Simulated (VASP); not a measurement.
# Gap of BiClO, level by level, part 4 of 5

Wanted: bands and gap of BiClO from one functional after another. LASPH is on for some levels and off for others; the table marks which. The start is a cell from a database of measured crystal structures.

VASP 6.6.1, plane waves and PAW; the level of theory is named at each step.

So far, least gap on mesh and path (eV): step 2 (bands, level LDA, k 4×4×2) 2.48; step 3 (bands, level PBEsol, k 4×4×2) 2.52; step 4 (bands, level r2SCAN, k 4×4×2) 3.03; step 6 (bands, level AM05, k 4×4×2) 2.58; step 8 (bands, level HSE06, k 4×4×2) 3.62.

### 9. Bands with r2SCANh, k 4×4×2

This step: r2SCANh; plane waves and PAW (Bi_d, Cl, O) (VASP 6.6.1).

r2SCANh replaces a tenth of the r2SCAN exchange by exact exchange.

Contents of INCAR:

```
SYSTEM = BiClO
PREC = Accurate
ENCUT = 520
EDIFF = 1E-06
NELM = 100
ISMEAR = 0
SIGMA = 0.02
LREAL = .FALSE.
ALGO = Normal
LHFCALC = .TRUE.
AEXX = 0.1
METAGGA = R2SCAN
LASPH = .TRUE.
NBANDS = 34
PRECFOCK = Fast
HFRCUT = -1
LORBIT = 11
LWAVE = .FALSE.
LCHARG = .FALSE.
KPAR = 4
```

Contents of POSCAR:

```
BiClO
1.0
    3.8855100000      0.0000000000      0.0000000000
    0.0000000000      3.8855100000      0.0000000000
    0.0000000000      0.0000000000      7.3489000000
Bi Cl O
2 2 2
Direct
    0.5000000000      0.0000000000      0.3290400000
    0.0000000000      0.5000000000      0.6709600000
    0.0000000000      0.5000000000      0.1472000000
    0.5000000000      0.0000000000      0.8528000000
    0.0000000000      0.0000000000      0.5000000000
    0.5000000000      0.5000000000      0.5000000000
```

Contents of KPOINTS:

```
Automatic mesh
0
Gamma
4 4 2
0 0 0
```

Contents of KPOINTS_OPT:

```
Line mode
6
Line-mode
Reciprocal
  0.00000000   0.00000000   0.00000000 GAMMA
  0.00000000   0.50000000   0.00000000 X

  0.00000000   0.50000000   0.00000000 X
  0.50000000   0.50000000   0.00000000 M

  0.50000000   0.50000000   0.00000000 M
  0.00000000   0.00000000   0.00000000 GAMMA

  0.00000000   0.00000000   0.00000000 GAMMA
  0.00000000   0.00000000   0.50000000 Z

  0.00000000   0.00000000   0.50000000 Z
  0.00000000   0.50000000   0.50000000 R

  0.00000000   0.50000000   0.50000000 R
  0.50000000   0.50000000   0.50000000 A

  0.50000000   0.50000000   0.50000000 A
  0.00000000   0.00000000   0.50000000 Z

  0.00000000   0.50000000   0.00000000 X
  0.00000000   0.50000000   0.50000000 R

  0.50000000   0.50000000   0.00000000 M
  0.50000000   0.50000000   0.50000000 A
```

The projector-augmented-wave data sets are Bi_d, Cl and O (PBE family, release 64).

Started as:

```sh
> mpirun -np 8 vasp_std
```

Numbers of over 12 decimals in the logs are rounded to 6 here.

Log:

```text
[banner, memory and clock lines left out]
running    8 mpi-ranks, on    1 nodes
[...]
[... a notice as in an earlier step ...]

 [... a notice as in an earlier step ...]

 LDA part: xc-table for (None), standard interpolation
 found WAVECAR, reading the header
 POSCAR, INCAR and KPOINTS ok, starting setup
[...]
HFRCUT set to (new)   9.463677
 reading WAVECAR
 the WAVECAR file was read successfully
 initial charge from wavefunction
 entering main loop
       N       E                     dE             d eps       ncg     rms          rms(c)
DAV:   1    -0.141683805002E+03   -0.14168E+03   -0.16408E+00   834   0.122E+01    0.237E+00
DAV:   2    -0.141628534857E+03    0.55270E-01   -0.18900E-01   962   0.374E+00    0.142E+00
DAV:   3    -0.141626588036E+03    0.19468E-02   -0.70611E-02   934   0.161E+00    0.862E-01
DAV:   4    -0.141624921321E+03    0.16667E-02   -0.81308E-03  1048   0.829E-01    0.505E-01
[...]
DAV:   9    -0.141625140717E+03   -0.31840E-05   -0.93208E-06   838   0.241E-02    0.372E-02
[...]
1 F= -.14162514E+03 E0= -.14162514E+03  d E =-.370070E-19
 Start KPOINTS_OPT (optional k-point list driver)
k-point batch [1-12\54]
       N       E                     dE             ncg
DAV:   1     0.380971079488E+04   -0.11571E+05      816
DAV:   2    -0.406093751099E+04   -0.78706E+04      856
DAV:   3    -0.533590841436E+04   -0.12750E+04     1010
DAV:   4    -0.541453176315E+04   -0.78623E+02      936
DAV:   5    -0.541720934342E+04   -0.26776E+01     1174
DAV:   6    -0.541726792920E+04   -0.58586E-01     1078
DAV:   7    -0.541726904731E+04   -0.11181E-02     1170
DAV:   8    -0.541726908748E+04   -0.40170E-04     1048
DAV:   9    -0.541726908801E+04   -0.52851E-06      672
[...]
k-point batch [49-54\54]
       N       E                     dE             ncg
DAV:   1     0.113951282526E+05   -0.10246E+05      416
DAV:   2     0.743959214828E+04   -0.39555E+04      448
DAV:   3     0.685706559637E+04   -0.58253E+03      476
DAV:   4     0.682525788774E+04   -0.31808E+02      464
DAV:   5     0.682412911335E+04   -0.11288E+01      558
DAV:   6     0.682410107649E+04   -0.28037E-01      558
DAV:   7     0.682410068420E+04   -0.39228E-03      558
DAV:   8     0.682410067690E+04   -0.73022E-05      534
DAV:   9     0.682410067678E+04   -0.11895E-06      326
```

Wall time 12 min (8 MPI ranks of Intel Xeon 6975P-C (Granite Rapids), shared host); peak memory 2.2 GiB.

Parts of OUTCAR (step 9):

```text
 POSITION                                       TOTAL-FORCE (eV/Angst)
 -----------------------------------------------------------------------------------
      1.94276      0.00000      2.41808        -0.000000      0.000000      0.101836
      0.00000      1.94276      4.93082        -0.000000     -0.000000     -0.101836
      0.00000      1.94276      1.08176         0.000000      0.000000      0.057056
      1.94276      0.00000      6.26714        -0.000000      0.000000     -0.057056
      0.00000      0.00000      3.67445         0.000000     -0.000000      0.000000
      1.94276      1.94276      3.67445        -0.000000     -0.000000      0.000000
 -----------------------------------------------------------------------------------
    total drift:                                0.000000     -0.000004     -0.000000

  FREE ENERGIE OF THE ION-ELECTRON SYSTEM (eV)
  ---------------------------------------------------
  free  energy   TOTEN  =      -141.6251426839 eV

  energy  without entropy=     -141.6251426839  energy(sigma->0) =     -141.62514268

[... 2 parts as in an earlier step ...]

[... 1 further part left out ...]
[key lines of the parts left out:]
E-fermi :   4.1624
```

The k-mesh is coarse for unscreened exact exchange, which converges slowly with it.

The electronic bands at the labelled points (eV, zero at the valence-band top; v1 is the highest filled band, c1 the lowest empty one):

```tsv
point	v4	v3	v2	v1	c1	c2	c3	c4
Γ	-1.25	-1.25	-1.11	-0.81	4.18	4.86	6.53	6.53
X	-1.11	-1.11	-0.10	-0.10	5.75	5.75	6.40	6.40
M	-0.88	-0.88	-0.87	-0.87	5.23	5.23	7.11	7.11
Γ	-1.25	-1.25	-1.11	-0.81	4.18	4.86	6.53	6.53
Z	-0.96	-0.96	-0.50	-0.49	3.64	4.11	6.55	6.55
R	-0.88	-0.88	-0.10	-0.10	5.55	5.55	6.49	6.49
A	-1.61	-1.61	-0.88	-0.88	5.62	5.62	7.34	7.34
Z	-0.96	-0.96	-0.50	-0.49	3.64	4.11	6.55	6.55
jump to X	-1.11	-1.11	-0.10	-0.10	5.75	5.75	6.40	6.40
R	-0.88	-0.88	-0.10	-0.10	5.55	5.55	6.49	6.49
jump to M	-0.88	-0.88	-0.87	-0.87	5.23	5.23	7.11	7.11
A	-1.61	-1.61	-0.88	-0.88	5.62	5.62	7.34	7.34
```

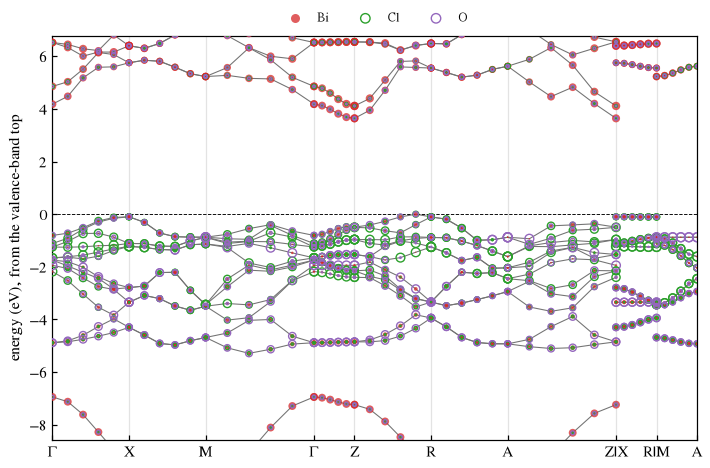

Electronic bands along the path; dots are coloured as in the legend, and their area grows with the weight.

The gap is 3.64 eV, indirect. Against LDA that is +1.17 eV; this run took 17 times the core time, on fewer points of the path.

### 10. Bands with B3LYP, k 4×4×2

This step: B3LYP; plane waves and PAW (Bi_d, Cl, O) (VASP 6.6.1).

B3LYP, with a fifth of exact exchange, was fitted to molecules.

Changes to INCAR since step 9:

```diff
@@ -10,4 +10,7 @@
 LHFCALC = .TRUE.
-AEXX = 0.1
-METAGGA = R2SCAN
+AEXX = 0.2
+GGA = B3
+AGGAX = 0.72
+AGGAC = 0.81
+ALDAC = 0.19
 LASPH = .TRUE.
```

POSCAR is that of step 9.

KPOINTS is that of step 9.

KPOINTS_OPT is that of step 9.

Started as:

```sh
> mpirun -np 8 vasp_std
```

Log:

```text
[banner, memory and clock lines left out]
running    8 mpi-ranks, on    1 nodes
[...]
[... a notice as in an earlier step ...]

 [... a notice as in an earlier step ...]

 LDA part: xc-table for (Slater(with rela. corr.)+VWN3), standard interpolation
 found WAVECAR, reading the header
 POSCAR, INCAR and KPOINTS ok, starting setup
[...]
HFRCUT set to (new)   9.463677
 reading WAVECAR
 the WAVECAR file was read successfully
 initial charge from wavefunction
 entering main loop
       N       E                     dE             d eps       ncg     rms          rms(c)
DAV:   1    -0.349282177469E+02   -0.34928E+02   -0.16869E+00   852   0.946E+00    0.235E+00
DAV:   2    -0.348029115734E+02    0.12531E+00   -0.35124E-01   932   0.563E+00    0.105E+00
DAV:   3    -0.347987829406E+02    0.41286E-02   -0.18867E-01  1106   0.269E+00    0.689E-01
DAV:   4    -0.347970317238E+02    0.17512E-02   -0.20666E-02   968   0.111E+00    0.383E-01
[...]
DAV:  11    -0.347979218580E+02   -0.23396E-06   -0.12702E-06   434   0.995E-03
   1 F= -.34797922E+02 E0= -.34797922E+02  d E =-.549607E-35
 Start KPOINTS_OPT (optional k-point list driver)
k-point batch [1-12\54]
       N       E                     dE             ncg
DAV:   1     0.403524891994E+04   -0.11346E+05      816
DAV:   2    -0.399858103213E+04   -0.80338E+04      848
DAV:   3    -0.536266576937E+04   -0.13641E+04      960
DAV:   4    -0.546722506995E+04   -0.10456E+03      958
[...]
DAV:   8    -0.547088184455E+04   -0.68487E-04     1048
DAV:   9    -0.547088184563E+04   -0.10716E-05      660
DAV:  10    -0.547088184571E+04   -0.85472E-07      620
[...]
k-point batch [49-54\54]
       N       E                     dE             ncg
DAV:   1     0.114921850463E+05   -0.10149E+05      416
DAV:   2     0.746447110596E+04   -0.40277E+04      448
DAV:   3     0.683705256944E+04   -0.62742E+03      476
DAV:   4     0.679805147545E+04   -0.39001E+02      464
DAV:   5     0.679671420544E+04   -0.13373E+01      536
DAV:   6     0.679667645659E+04   -0.37749E-01      574
DAV:   7     0.679667587524E+04   -0.58135E-03      558
DAV:   8     0.679667586737E+04   -0.78715E-05      534
DAV:   9     0.679667586721E+04   -0.15418E-06      332
```

Wall time 12 min (8 MPI ranks); peak memory 2.1 GiB; 1.5 h of CPU time.

Parts of OUTCAR (step 10):

```text
 POSITION                                       TOTAL-FORCE (eV/Angst)
 -----------------------------------------------------------------------------------
      1.94276      0.00000      2.41808         0.000000      0.000000     -0.141162
      0.00000      1.94276      4.93082        -0.000000      0.000000      0.141162
      0.00000      1.94276      1.08176         0.000000     -0.000000     -0.069018
      1.94276      0.00000      6.26714         0.000000      0.000000      0.069018
      0.00000      0.00000      3.67445         0.000000      0.000000      0.000000
      1.94276      1.94276      3.67445         0.000000      0.000000      0.000000
 -----------------------------------------------------------------------------------
    total drift:                                0.000004     -0.000000      0.000001

  FREE ENERGIE OF THE ION-ELECTRON SYSTEM (eV)
  ---------------------------------------------------
  free  energy   TOTEN  =       -34.7979218580 eV

  energy  without entropy=      -34.7979218580  energy(sigma->0) =      -34.79792186

[... 2 parts as in an earlier step ...]

[... 1 further part left out ...]
[key lines of the parts left out:]
E-fermi :   4.1738
```

Electronic bands along the path, in eV, zero at the valence-band top; v1 is the highest filled band, c1 the lowest empty one:

```tsv
point	v4	v3	v2	v1	c1	c2	c3	c4
Γ	-1.26	-1.26	-1.15	-0.82	4.57	5.23	6.88	6.88
X	-1.13	-1.13	-0.10	-0.10	6.12	6.12	6.74	6.74
M	-0.95	-0.95	-0.89	-0.89	5.62	5.62	7.45	7.45
Γ	-1.26	-1.26	-1.15	-0.82	4.57	5.23	6.88	6.88
Z	-0.96	-0.96	-0.55	-0.49	4.06	4.48	6.90	6.90
R	-0.91	-0.91	-0.10	-0.10	5.92	5.92	6.83	6.83
A	-1.62	-1.62	-0.95	-0.95	6.01	6.01	7.69	7.69
Z	-0.96	-0.96	-0.55	-0.49	4.06	4.48	6.90	6.90
jump to X	-1.13	-1.13	-0.10	-0.10	6.12	6.12	6.74	6.74
R	-0.91	-0.91	-0.10	-0.10	5.92	5.92	6.83	6.83
jump to M	-0.95	-0.95	-0.89	-0.89	5.62	5.62	7.45	7.45
A	-1.62	-1.62	-0.95	-0.95	6.01	6.01	7.69	7.69
```

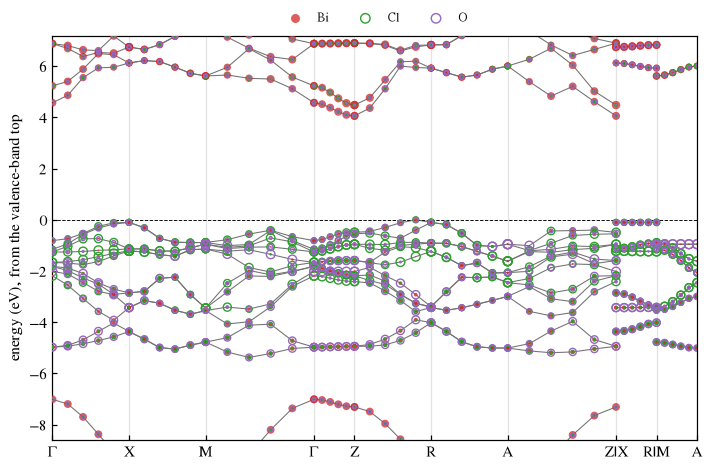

Electronic bands along the path; dots are coloured as in the legend, and their area grows with the weight.

The gap is 4.06 eV, indirect. Against LDA that is +1.58 eV; this run took 16 times the core time, on fewer points of the path.

### 11. Bands with PBEsol + SOC

This step: PBEsol, spin-orbit coupling; plane waves and PAW (Bi_d, Cl, O) (VASP 6.6.1).

Spin-orbit coupling needs spinors and the noncollinear program, where each band holds one electron.

Contents of INCAR:

```
SYSTEM = BiClO
PREC = Accurate
ENCUT = 520
EDIFF = 1E-06
NELM = 100
ISMEAR = 0
SIGMA = 0.02
LREAL = .FALSE.
ALGO = Normal
GGA = PS
LNONCOLLINEAR = .TRUE.
MAGMOM = 0 0 0 0 0 0 0 0 0 0 0 0 0 0 0 0 0 0
NBANDS = 68
GGA_COMPAT = .FALSE.
LASPH = .TRUE.
LSORBIT = .TRUE.
LORBIT = 11
LWAVE = .FALSE.
LCHARG = .FALSE.
KPAR = 8
```

POSCAR is that of step 10.

Contents of KPOINTS:

```
Automatic mesh
0
Gamma
5 5 3
0 0 0
```

Changes to KPOINTS_OPT since step 10:

```diff
@@ -1,3 +1,3 @@
 Line mode
-6
+16
 Line-mode
```

Started as:

```sh
> mpirun -np 8 vasp_ncl
```

Log:

```text
[banner, memory and clock lines left out]
running    8 mpi-ranks, on    1 nodes
[...]
[... a notice as in an earlier step ...]

 [... a notice as in an earlier step ...]

 LDA part: xc-table for (Slater+PW92), standard interpolation
 POSCAR, INCAR and KPOINTS ok, starting setup
[...]
entering main loop
       N       E                     dE             d eps       ncg     rms          rms(c)
DAV:   1     0.762531546042E+03    0.76253E+03   -0.26829E+04  1648   0.191E+03
DAV:   2     0.107382557815E+03   -0.65515E+03   -0.63303E+03  1712   0.538E+02
DAV:   3    -0.245526470139E+02   -0.13194E+03   -0.12411E+03  1904   0.238E+02
DAV:   4    -0.350497260741E+02   -0.10497E+02   -0.10232E+02  1944   0.665E+01
[...]
DAV:  13    -0.318252890076E+02    0.13861E-04   -0.64125E-05  1932   0.820E-02    0.140E-02
DAV:  14    -0.318252904475E+02   -0.14398E-05   -0.13879E-05  1552   0.209E-02    0.495E-03
DAV:  15    -0.318252902497E+02    0.19777E-06   -0.65601E-07  1092   0.743E-03
   1 F= -.31825290E+02 E0= -.31825290E+02  d E =-.812139E-15  mag=    -0.0000    -0.0000    -0.0000
 Start KPOINTS_OPT (optional k-point list driver)
k-point batch [1-12\144]
       N       E                     dE             ncg
DAV:   1     0.498406924193E+04    0.43736E+03     1640
DAV:   2    -0.272725851382E+04   -0.77113E+04     1672
DAV:   3    -0.432651995736E+04   -0.15993E+04     1908
DAV:   4    -0.445804143817E+04   -0.13152E+03     1936
[...]
DAV:   8    -0.446425525800E+04   -0.90827E-04     2192
DAV:   9    -0.446425526156E+04   -0.35631E-05     1888
DAV:  10    -0.446425526168E+04   -0.11414E-06     1180
[...]
k-point batch [133-144\144]
       N       E                     dE             ncg
DAV:   1     0.471630001367E+04   -0.19323E+05     1680
DAV:   2    -0.304331701349E+04   -0.77596E+04     1728
DAV:   3    -0.448510096158E+04   -0.14418E+04     1952
DAV:   4    -0.458661434005E+04   -0.10151E+03     1888
[...]
DAV:   8    -0.459136550820E+04   -0.74854E-04     2236
DAV:   9    -0.459136551076E+04   -0.25663E-05     1676
DAV:  10    -0.459136551087E+04   -0.10616E-06     1132
```

Wall time 4.3 min (8 MPI ranks); peak memory 4.5 GiB.

OUTCAR, selected parts (step 11):

```text
  Total        0.0352708      0.0352708      0.2456531      0.0000000      0.0000000      0.0000000
  in kB        0.5093393      0.5093393      3.5474344      0.0000000      0.0000000      0.0000000
  external PRESSURE =       1.5220376 kB  Pullay stress =       0.0000000 kB

 POSITION                                       TOTAL-FORCE (eV/Angst)
 -----------------------------------------------------------------------------------
      1.94276      0.00000      2.41808        -0.000000      0.000000     -0.239503
      0.00000      1.94276      4.93082         0.000000      0.000000      0.239503
      0.00000      1.94276      1.08176        -0.000000      0.000000      0.084966
      1.94276      0.00000      6.26714        -0.000000      0.000000     -0.084966
      0.00000      0.00000      3.67445        -0.000000      0.000000      0.000000
      1.94276      1.94276      3.67445         0.000000      0.000000      0.000000
 -----------------------------------------------------------------------------------
    total drift:                                0.000000      0.000000      0.000000

  FREE ENERGIE OF THE ION-ELECTRON SYSTEM (eV)
  ---------------------------------------------------
  free  energy   TOTEN  =       -31.8252902497 eV

  energy  without entropy=      -31.8252902497  energy(sigma->0) =      -31.82529025

 magnetization (x)
# of ion       s       p       d       tot
------------------------------------------
    1        0.000   0.000   0.000   0.000
    2        0.000  -0.000   0.000   0.000
    3        0.000   0.000   0.000   0.000
    4        0.000   0.000   0.000   0.000
    5        0.000   0.000   0.000   0.000
    6        0.000   0.000   0.000   0.000
--------------------------------------------------
tot          0.000  -0.000   0.000   0.000

 magnetization (y)
# of ion       s       p       d       tot
------------------------------------------
    1        0.000   0.000  -0.000  -0.000
    2        0.000   0.000  -0.000  -0.000
    3        0.000   0.000   0.000   0.000
    4       -0.000   0.000   0.000   0.000
    5        0.000   0.000   0.000   0.000
    6       -0.000   0.000   0.000   0.000
--------------------------------------------------
tot          0.000   0.000  -0.000   0.000

 magnetization (z)
# of ion       s       p       d       tot
------------------------------------------
    1        0.000   0.000   0.000   0.000
    2        0.000   0.000   0.000   0.000
    3        0.000   0.000   0.000   0.000
    4        0.000   0.000   0.000   0.000
    5        0.000   0.000   0.000   0.000
    6        0.000   0.000   0.000   0.000
--------------------------------------------------
tot          0.000   0.000   0.000   0.000

[... 1 part as in an earlier step ...]

[... 2 further parts left out ...]
[key lines of the parts left out:]
E-fermi :   4.7613
```

LASPH is switched on together with spin-orbit coupling, so the change from the scalar run holds both. VASP adds spin-orbit coupling inside the spheres on scalar-relativistic partial waves, which describe the 6p1/2 states imperfectly, so such gaps can be off by a tenth of an eV or more.

Electronic bands along the path, in eV, zero at the valence-band top; v1 is the highest filled band, c1 the lowest empty one:

```tsv
point	v4	v3	v2	v1	c1	c2	c3	c4
Γ	-0.95	-0.95	-0.80	-0.80	2.76	2.76	3.10	3.10
X	-0.10	-0.10	-0.10	-0.10	3.83	3.83	3.83	3.83
M	-0.72	-0.72	-0.72	-0.72	3.68	3.68	3.68	3.68
Γ	-0.95	-0.95	-0.80	-0.80	2.76	2.76	3.10	3.10
Z	-0.42	-0.42	-0.38	-0.38	2.31	2.31	2.46	2.46
R	-0.09	-0.09	-0.09	-0.09	3.73	3.73	3.73	3.73
A	-0.74	-0.74	-0.74	-0.74	4.04	4.04	4.04	4.04
Z	-0.42	-0.42	-0.38	-0.38	2.31	2.31	2.46	2.46
jump to X	-0.10	-0.10	-0.10	-0.10	3.83	3.83	3.83	3.83
R	-0.09	-0.09	-0.09	-0.09	3.73	3.73	3.73	3.73
jump to M	-0.72	-0.72	-0.72	-0.72	3.68	3.68	3.68	3.68
A	-0.74	-0.74	-0.74	-0.74	4.04	4.04	4.04	4.04
```

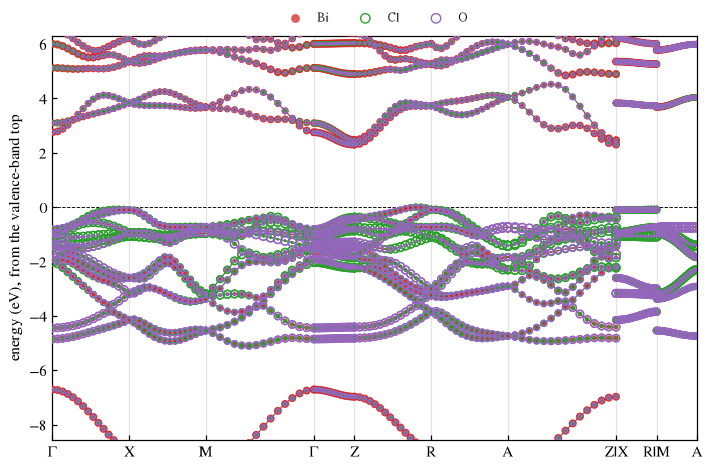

Electronic bands along the path; dots are coloured as in the legend, and their area grows with the weight.

The gap is 2.31 eV, indirect. Against PBEsol that is -0.21 eV, on another mesh; this run took 5.8 times the core time.

(Part 4 of 5 ends here.)

[Lines on the potential files, build, host, timing and source positions are cut from VASP's logs without a mark.]

[Logs are printed without paths, hosts, clocks, repeated set-up lines and the standing remarks that a program may print on its own settings, such as how far it seeks lower states.]

[Hosts, paths, dates, database ids (printed as entryN), source tags and the programs' standing remarks are cut or masked in the printed files.]

[A measured line is paired with the nearest computed mode of its activity, which favours agreement.]

[In band tables of VASP the shares of atoms and orbitals are scaled to a sum of 1 inside the atoms' spheres.]
